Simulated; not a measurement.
# CH3S+ (singlet): one geometry, many settings

Aim: run CH3S+ (singlet) at one geometry under a spread of methods and options, and see what each costs and gives.

The runs use an electronic-structure code, Gaussian basis; the settings change from run to run.

19 further runs of the same task are left out: 10 that didn't finish, 9 set aside as unsound or not needed. Runs told in other sessions of the task aren't counted.

## Step 1: The geometry

The geometry is a PBE0/def2-TZVP stationary point (not a proven minimum) of the parent state, kept for this charge and spin.

5 atoms, charge 1, spin multiplicity 1.

Atoms are counted from 1 here; the program's logs count them from 0.

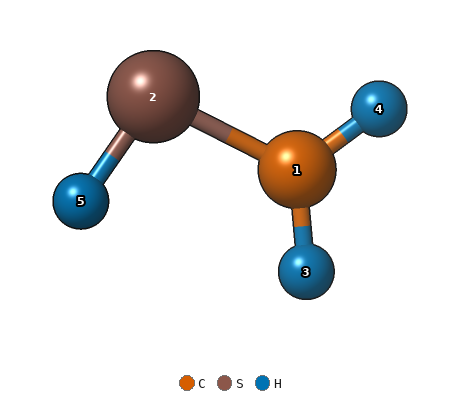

The geometry (carbon orange, sulfur brown, hydrogen blue); atoms are numbered from 1 in the order of the file.

Coordinates:

| atom | x (Å) | y (Å) | z (Å) |
| --- | --- | --- | --- |
| C1 | 0.0000 | 0.0496 | 1.1796 |
| S2 | 0.0000 | -0.0617 | -0.5242 |
| H3 | 0.0000 | 0.9990 | 1.6902 |
| H4 | 0.0000 | -0.8792 | 1.7290 |
| H5 | 0.0000 | 1.2516 | -0.7998 |

## Step 2: MP2 on UHF/6-31G*

File in.yaml:

```yaml
crystal:
  periodic: [false, false, false]
  atoms:
    - {symbol: C, position_ang: [0.000000, 0.049608, 1.179588]}
    - {symbol: S, position_ang: [0.000000, -0.061689, -0.524179]}
    - {symbol: H, position_ang: [0.000000, 0.998979, 1.690196]}
    - {symbol: H, position_ang: [0.000000, -0.879228, 1.728954]}
    - {symbol: H, position_ang: [0.000000, 1.251603, -0.799831]}
basis:
  gaussian: {orbitals: "6-31G*"}
total_charge: 1
magnetization: {spin_polarized: true, initial_magnetization: 0}
hamiltonian: {pseudopotentials: {relativity: scalar}}
correlation: {method: mp2, electrons: outside_noble_gas}
scf: {lower_state_search: light}
```

On the command line:

```bash
> dft run in.yaml --threads 1 --pin off --events-out ev --progress --plain --max-ram 2393MiB
```

Log:

```text
Functional definition: HF
  name "HF"
  cite "Fock, Z. Phys. 61, 126 (1930) doi:10.1007/BF01340294"
  parent pbe
  exchange = exact_x
  correlation = 0
408 factors; integrals over basis functions are off by at most 8.7e-4 eV
mean field evaluation 1: about -11911.6157 eV, gradient 1.1e1 eV
mean field evaluation 2: about -11911.6622 eV, gradient 1.1e1 eV
mean field evaluation 4: about -11912.5603 eV, gradient 1.5e0 eV
mean field evaluation 8: about -11912.5896 eV, gradient 2.7e-3 eV
mean field evaluation 16: about -11912.5917 eV, gradient 2.5e-1 eV
mean field evaluation 32: about -11904.7201 eV, gradient 1.0e1 eV
mean field evaluation 64: about -11904.7201 eV, gradient 1.0e1 eV
mean field -11912.59604165 eV, -437.7798298830 hartree, gradient 1.9e-6 eV, S^2 0.133733; 6 other end points of the search recorded, 0 dependent functions left out
6 core orbitals not correlated: weight in the atoms' cores, before any rotation towards them, 1.000 or more for the frozen orbitals, at most 0.000 for the correlated occupied ones
reference -11912.59604165 eV, -437.7798298830 hartree; 6, 6 occupied and 28, 28 virtual orbitals, 408 factors
second order -6.41599465 eV of doubles, -0.00000000 eV of singles
Total energy: -11919.01203630 eV, -438.0156133374 hartree
Relativity: scalar
```

Run time: 0.69 s. Hardware: 1 thread of Intel Xeon at 2.60GHz, shared host.

From the report: ⟨S²⟩ of the determinant 0.134 (pure singlet: 0.00).

## Step 3: CASSCF(8,7)/6-31G

Edit in.yaml of step 2 so:

```diff
@@ -9,7 +9,4 @@
 basis:
-  gaussian: {orbitals: "6-31G*"}
+  gaussian: {orbitals: 6-31G}
 total_charge: 1
-magnetization: {spin_polarized: true, initial_magnetization: 0}
-hamiltonian: {pseudopotentials: {relativity: scalar}}
-correlation: {method: mp2, electrons: outside_noble_gas}
-scf: {lower_state_search: light}
+correlation: {active_space: {window: {electrons: 8, orbitals: 7}}}
```

The command is unchanged.

Log:

```text
Functional definition: HF
  name "HF"
  cite "Fock, Z. Phys. 61, 126 (1930) doi:10.1007/BF01340294"
  parent pbe
  exchange = exact_x
  correlation = 0
363 factors; integrals over basis functions are off by at most 2.9e-4 eV
mean field evaluation 1: about -11883.4162 eV, gradient 1.4e1 eV
mean field evaluation 2: about -11883.4184 eV, gradient 1.4e1 eV
mean field evaluation 4: about -11884.1062 eV, gradient 1.6e0 eV
mean field evaluation 8: about -11884.1287 eV, gradient 1.1e-4 eV
mean field -11884.12853246 eV, -436.7336682161 hartree, gradient 2.3e-6 eV, S^2 0.000000; 0 other end points of the search recorded, 0 dependent functions left out
reference -11884.12853246 eV, -436.7336682161 hartree; 12, 12 occupied and 16, 16 virtual orbitals, 363 factors
state -11886.39162769 eV, -436.8168354319 hartree
Total energy: -11886.39162769 eV, -436.8168354319 hartree
```

It took 1.9 s on 1 thread of Intel Xeon at 2.60GHz, shared host.

From the report: 1,225 determinants; active occupations 2.00, 1.97, 1.96, 1.91, 0.09, 0.04, 0.03.

## Step 4: NEVPT2(4,6)/STO-3G

Edit in.yaml of step 3 so:

```diff
@@ -9,4 +9,4 @@
 basis:
-  gaussian: {orbitals: 6-31G}
+  gaussian: {orbitals: STO-3G}
 total_charge: 1
-correlation: {active_space: {window: {electrons: 8, orbitals: 7}}}
+correlation: {method: sc_nevpt2, electrons: valence, active_space: {window: {electrons: 4, orbitals: 6}, states: [{multiplicity: 1, weights: [1, 1]}, {multiplicity: 3, weights: [1]}], root: 1}}
```

Launched as before.

Log, shortened:

```text
Functional definition: HF
  name "HF"
  cite "Fock, Z. Phys. 61, 126 (1930) doi:10.1007/BF01340294"
  parent pbe
[...]
281 factors; integrals over basis functions are off by at most 5.8e-8 eV
[...]
mean field -11756.68715434 eV, -432.0502839534 hartree, gradient 3.3e-7 eV, S^2 0.000000; 0 other end points of the search recorded, 0 dependent functions left out; unrestricted orbitals would lower it
reference -11756.68715434 eV, -432.0502839534 hartree; 12, 12 occupied and 5, 5 virtual orbitals, 281 factors
state -11758.69086799 eV, -432.1239190717 hartree
state -11751.56417679 eV, -431.8620180007 hartree
state -11758.69086799 eV, -432.1239190717 hartree; corrected -11759.94086648 eV, -432.1698556688 hartree
state -11751.56417679 eV, -431.8620180007 hartree; corrected -11752.88019158 eV, -431.9103806521 hartree
state -11755.43902753 eV, -432.0044161390 hartree
state -11755.43902753 eV, -432.0044161390 hartree; corrected -11756.67897629 eV, -432.0499834154 hartree
state -11758.12988653 eV, -432.1033033834 hartree
state -11752.32363897 eV, -431.8899277210 hartree
state -11758.12988653 eV, -432.1033033834 hartree; corrected -11759.83190307 eV, -432.1658513374 hartree
state -11752.32363897 eV, -431.8899277210 hartree; corrected -11753.81117190 eV, -431.9445935480 hartree
state -11755.16684365 eV, -431.9944135660 hartree
state -11755.16684365 eV, -431.9944135660 hartree; corrected -11756.58274102 eV, -432.0464468346 hartree
state -11758.12988653 eV, -432.1033033834 hartree; corrected -11759.83190307 eV, -432.1658513374 hartree
state -11752.32363897 eV, -431.8899277210 hartree; corrected -11753.81117190 eV, -431.9445935480 hartree
state -11755.16684365 eV, -431.9944135660 hartree; corrected -11756.58274102 eV, -432.0464468346 hartree
WARN: 1 active orbitals are nearly empty or full. The corrections depend on them more than the energy does, and are more stable in an active space without them
WARN: the results are in doubt because another end's mean lies 0.025 eV lower, and its corrected mean 0.242 eV higher
Total energy: -11753.81117190 eV, -431.9445935480 hartree
In doubt: another end's mean lies 0.025 eV lower, and its corrected mean 0.242 eV higher
```

Wall time 2.2 s (1 thread of Intel Xeon at 2.60GHz, shared host).

From the report: 113 determinants; active occupations (of the averaged states) 1.65, 1.58, 0.76, 0.01, 0.00, 0.00. The program marks this result as in doubt; its last lines say why.

## Step 5: BCCD(T)/cc-pVDZ

Edit in.yaml of step 4 so:

```diff
@@ -9,4 +9,6 @@
 basis:
-  gaussian: {orbitals: STO-3G}
+  gaussian: {orbitals: cc-pVDZ}
 total_charge: 1
-correlation: {method: sc_nevpt2, electrons: valence, active_space: {window: {electrons: 4, orbitals: 6}, states: [{multiplicity: 1, weights: [1, 1]}, {multiplicity: 3, weights: [1]}], root: 1}}
+magnetization: {spin_polarized: false}
+hamiltonian: {xc: {name: PBE0}}
+correlation: {method: bccd_t, electrons: outside_noble_gas}
```

Launched as before.

Log, shortened:

```text
Functional definition: PBE0
  name "PBE0"
  cite "Adamo & Barone, J. Chem. Phys. 110, 6158 (1999) doi:10.1063/1.478522"
  cite "Perdew, Burke & Ernzerhof, Phys. Rev. Lett. 77, 3865 (1996) doi:10.1103/PhysRevLett.77.3865"
  parent pbe
[...]
454 factors; integrals over basis functions are off by at most 1.4e-3 eV
[...]
mean field -11906.84706624 eV, -437.5685589337 hartree, gradient 3.8e-6 eV, S^2 0.000000; 0 other end points of the search recorded, 0 dependent functions left out
6 core orbitals not correlated: weight in the atoms' cores, before any rotation towards them, 1.000 or more for the frozen orbitals, at most 0.000 for the correlated occupied ones
reference -11886.40954798 eV, -436.8174939906 hartree; 6, 6 occupied and 35, 35 virtual orbitals, 454 factors
second order -7.51542096 eV of doubles, -0.20896944 eV of singles
cycle   1  -7.86243499 eV  change   -1.5e-1 eV  update   1.0e-1
[...]
cycle  10  -8.23667716 eV  change    3.6e-6 eV  update   3.9e-6
perturbative correction -0.34059480 eV, -0.0125166280 hartree
Total energy: -11894.98681993 eV, -437.1327029210 hartree
```

Run time: 1.2 s. Hardware: 1 thread of Intel Xeon at 2.60GHz, shared host.

From the report: correlation -8.5773 eV; largest double amplitude 0.14.

## Step 6: NEVPT2(2,3)/cc-pVDZ

Edit in.yaml of step 5 so:

```diff
@@ -11,4 +11,3 @@
 total_charge: 1
-magnetization: {spin_polarized: false}
-hamiltonian: {xc: {name: PBE0}}
-correlation: {method: bccd_t, electrons: outside_noble_gas}
+correlation: {method: sc_nevpt2, electrons: outside_noble_gas, active_space: {window: {electrons: 2, orbitals: 3}}}
+scf: {lower_state_search: light}
```

The command is unchanged.

Log:

```text
Functional definition: HF
  name "HF"
  cite "Fock, Z. Phys. 61, 126 (1930) doi:10.1007/BF01340294"
  parent pbe
  exchange = exact_x
  correlation = 0
454 factors; integrals over basis functions are off by at most 1.4e-3 eV
mean field evaluation 1: about -11885.6212 eV, gradient 1.7e1 eV
mean field evaluation 2: about -11885.6256 eV, gradient 1.7e1 eV
mean field evaluation 4: about -11886.6950 eV, gradient 2.4e0 eV
mean field evaluation 8: about -11886.7341 eV, gradient 1.2e-1 eV
mean field -11886.73425139 eV, -436.8294266209 hartree, gradient 2.0e-6 eV, S^2 0.000000; 0 other end points of the search recorded, 0 dependent functions left out; unrestricted orbitals would lower it
reference -11886.73425139 eV, -436.8294266209 hartree; 12, 12 occupied and 35, 35 virtual orbitals, 454 factors
state -11887.44346072 eV, -436.8554895830 hartree
state -11887.44346072 eV, -436.8554895830 hartree; corrected -11893.96925004 eV, -437.0953079172 hartree
Total energy: -11893.96925004 eV, -437.0953079172 hartree
```

It took 0.87 s on 1 thread of Intel Xeon at 2.60GHz, shared host.

From the report: 5 determinants; active occupations 1.91, 0.09, 0.01.

## Step 7: BCCD(T) on RHF/cc-pVDZ

Edit in.yaml of step 6 so:

```diff
@@ -9,5 +9,6 @@
 basis:
-  gaussian: {orbitals: cc-pVDZ}
+  gaussian: {orbitals: cc-pVDZ, fitting: {mean_field: def2-universal-jkfit}}
 total_charge: 1
-correlation: {method: sc_nevpt2, electrons: outside_noble_gas, active_space: {window: {electrons: 2, orbitals: 3}}}
-scf: {lower_state_search: light}
+magnetization: {spin_polarized: false}
+correlation: {method: bccd_t, electrons: valence}
+scf: {lower_state_search: off}
```

The command is unchanged.

Log, shortened:

```text
Functional definition: HF
  name "HF"
  cite "Fock, Z. Phys. 61, 126 (1930) doi:10.1007/BF01340294"
  parent pbe
[...]
257 factors; integrals over basis functions are off by at most 3.4e-1 eV
[...]
mean field -11886.73348908 eV, -436.8293986064 hartree, gradient 8.4e-7 eV, S^2 0.000000; 0 other end points of the search recorded, 0 dependent functions left out
6 core orbitals not correlated: weight in the atoms' cores, before any rotation towards them, 1.000 or more for the frozen orbitals, at most 0.000 for the correlated occupied ones
reference -11886.73348908 eV, -436.8293986064 hartree; 6, 6 occupied and 35, 35 virtual orbitals, 257 factors
second order -7.06588853 eV of doubles, -0.00000000 eV of singles
cycle   1  -7.60387271 eV  change   -5.4e-1 eV  update   9.7e-2
[...]
cycle  10  -7.96069704 eV  change    8.8e-6 eV  update   4.2e-6
perturbative correction -0.34033126 eV, -0.0125069432 hartree
Total energy: -11895.03451738 eV, -437.1344557698 hartree
Checks for a lower state left out: stability, starts, cluster_reference, orbital_swaps, neighbouring_geometries, increment
```

Run time: 0.42 s. Hardware: 1 thread of Intel Xeon at 2.60GHz, shared host.

From the report: correlation -8.3010 eV; largest double amplitude 0.14.

## Step 8: CISD/def2-TZVP

Edit in.yaml of step 7 so:

```diff
@@ -9,6 +9,6 @@
 basis:
-  gaussian: {orbitals: cc-pVDZ, fitting: {mean_field: def2-universal-jkfit}}
+  gaussian: {orbitals: def2-TZVP}
 total_charge: 1
-magnetization: {spin_polarized: false}
-correlation: {method: bccd_t, electrons: valence}
+correlation: {active_space: {ras: {orbitals: [6, 0, 74], electrons: 12, max_holes: 2, max_particles: 2}, fixed_orbitals: true}}
+accuracy: high
 scf: {lower_state_search: off}
```

The command is unchanged.

Log, shortened:

```text
Functional definition: HF
  name "HF"
  cite "Fock, Z. Phys. 61, 126 (1930) doi:10.1007/BF01340294"
  parent pbe
[...]
1494 factors; integrals over basis functions are off by at most 3.8e-9 eV
[...]
mean field -11887.42731152 eV, -436.8548961109 hartree, gradient 1.4e-8 eV, S^2 0.000000; 0 other end points of the search recorded, 0 dependent functions left out
reference -11887.42731152 eV, -436.8548961109 hartree; 12, 12 occupied and 74, 74 virtual orbitals, 1494 factors
state -11895.97527176 eV, -437.1690278555 hartree
Total energy: -11895.97527176 eV, -437.1690278555 hartree
Checks for a lower state left out: stability, starts, cluster_reference, orbital_swaps, neighbouring_geometries, increment
```

It took 6.5 s on 1 thread of Intel Xeon at 2.60GHz, shared host; peak memory 0.38 GiB.

From the report: 147,687 determinants.

## Step 9: NEVPT2(2,2)/cc-pVDZ

Edit in.yaml of step 8 so:

```diff
@@ -9,6 +9,6 @@
 basis:
-  gaussian: {orbitals: def2-TZVP}
+  gaussian: {orbitals: cc-pVDZ}
 total_charge: 1
-correlation: {active_space: {ras: {orbitals: [6, 0, 74], electrons: 12, max_holes: 2, max_particles: 2}, fixed_orbitals: true}}
+correlation: {method: sc_nevpt2, electrons: valence, active_space: {window: {electrons: 2, orbitals: 2}, states: [{multiplicity: 1, weights: [1, 1]}, {multiplicity: 3, weights: [1]}]}}
 accuracy: high
-scf: {lower_state_search: off}
+output: {forces: true}
```

Same command.

Log, shortened:

```text
Functional definition: HF
  name "HF"
  cite "Fock, Z. Phys. 61, 126 (1930) doi:10.1007/BF01340294"
  parent pbe
[...]
1046 factors; integrals over basis functions are off by at most 3.9e-9 eV
[...]
mean field -11886.73428815 eV, -436.8294279715 hartree, gradient 1.8e-8 eV, S^2 0.000000; 0 other end points of the search recorded, 0 dependent functions left out; unrestricted orbitals would lower it
reference -11886.73428815 eV, -436.8294279715 hartree; 12, 12 occupied and 35, 35 virtual orbitals, 1046 factors
state -11887.23025548 eV, -436.8476544349 hartree
state -11880.11025915 eV, -436.5859993960 hartree
state -11887.23025548 eV, -436.8476544349 hartree; corrected -11894.02438266 eV, -437.0973340036 hartree
state -11880.11025915 eV, -436.5859993960 hartree; corrected -11887.90625280 eV, -436.8724968781 hartree
state -11884.10989426 eV, -436.7329832751 hartree
state -11884.10989426 eV, -436.7329832751 hartree; corrected -11890.66217615 eV, -436.9737751934 hartree
[...]
Total energy: -11890.86427054 eV, -436.9812020250 hartree
Atom 0 at     0.000000     0.049608     1.179588 Å, force     0.000000     0.220406     2.446420 eV/Å
Atom 1 at     0.000000    -0.061689    -0.524179 Å, force     0.000000    -0.722122    -3.002850 eV/Å
Atom 2 at     0.000000     0.998979     1.690196 Å, force    -0.000000     0.631013     0.328120 eV/Å
Atom 3 at     0.000000    -0.879228     1.728954 Å, force    -0.000000    -0.614409     0.312268 eV/Å
Atom 4 at     0.000000     1.251603    -0.799831 Å, force    -0.000000     0.485112    -0.083958 eV/Å
Dipole moment:    -0.000000     0.252604     0.240044 e Å
```

Wall time 2.7 s (1 thread of Intel Xeon at 2.60GHz, shared host).

From the report: 4 determinants; active occupations (of the averaged states) 1.33, 0.67.

## Step 10: BCCD on RHF/cc-pVDZ

Edit in.yaml of step 9 so:

```diff
@@ -11,4 +11,3 @@
 total_charge: 1
-correlation: {method: sc_nevpt2, electrons: valence, active_space: {window: {electrons: 2, orbitals: 2}, states: [{multiplicity: 1, weights: [1, 1]}, {multiplicity: 3, weights: [1]}]}}
-accuracy: high
-output: {forces: true}
+magnetization: {spin_polarized: false}
+correlation: {method: bccd, electrons: valence}
```

The command is unchanged.

Log, shortened:

```text
Functional definition: HF
  name "HF"
  cite "Fock, Z. Phys. 61, 126 (1930) doi:10.1007/BF01340294"
  parent pbe
[...]
454 factors; integrals over basis functions are off by at most 1.4e-3 eV
[...]
mean field -11886.73425139 eV, -436.8294266209 hartree, gradient 2.0e-6 eV, S^2 0.000000; 0 other end points of the search recorded, 0 dependent functions left out; unrestricted orbitals would lower it
6 core orbitals not correlated: weight in the atoms' cores, before any rotation towards them, 1.000 or more for the frozen orbitals, at most 0.000 for the correlated occupied ones
reference -11886.73425139 eV, -436.8294266209 hartree; 6, 6 occupied and 35, 35 virtual orbitals, 454 factors
second order -7.07042180 eV of doubles, -0.00000000 eV of singles
cycle   1  -7.60519374 eV  change   -5.3e-1 eV  update   9.7e-2
[...]
cycle  10  -7.96126505 eV  change    9.0e-6 eV  update   4.3e-6
Total energy: -11894.69551644 eV, -437.1219977150 hartree
```

Run time: 0.69 s. Hardware: 1 thread of Intel Xeon at 2.60GHz, shared host.

From the report: correlation -7.9613 eV; largest double amplitude 0.14.

## Step 11: The runs in one table

 † marks a result that the program doubts.

| level | correlated | functions | energy (eV) | time |
| --- | --- | --- | --- | --- |
| MP2 on UHF/6-31G* (relativity set) | outside noble gas | 40 | -11919.0120 | 0.69 s |
| CASSCF(8,7)/6-31G |  | 28 | -11886.3916 | 1.9 s |
| NEVPT2(4,6)/STO-3G (excited root 1 of an average) † | valence | 17 | -11753.8112 | 2.2 s |
| BCCD(T)/cc-pVDZ (on PBE0 orbitals) | outside noble gas | 47 | -11894.9868 | 1.2 s |
| NEVPT2(2,3)/cc-pVDZ | outside noble gas | 47 | -11893.9693 | 0.87 s |
| BCCD(T) on RHF/cc-pVDZ | valence | 47 | -11895.0345 | 0.42 s |
| CISD/def2-TZVP | valence | 86 | -11895.9753 | 6.5 s |
| NEVPT2(2,2)/cc-pVDZ (mean of several states) | valence | 47 | -11890.8643 | 2.7 s |
| BCCD on RHF/cc-pVDZ | valence | 47 | -11894.6955 | 0.69 s |

## Step 12: Outcome

```
quantity                           value
    runs                               9
quickest  BCCD(T) on RHF/cc-pVDZ, 0.42 s
 slowest           CISD/def2-TZVP, 6.5 s
```

What this shows: Total energies in different bases, with other cores or another treatment of relativity can't be set against each other. CISD/def2-TZVP took 15 times as long as BCCD(T) on RHF/cc-pVDZ; the jobs differ in more than the method.
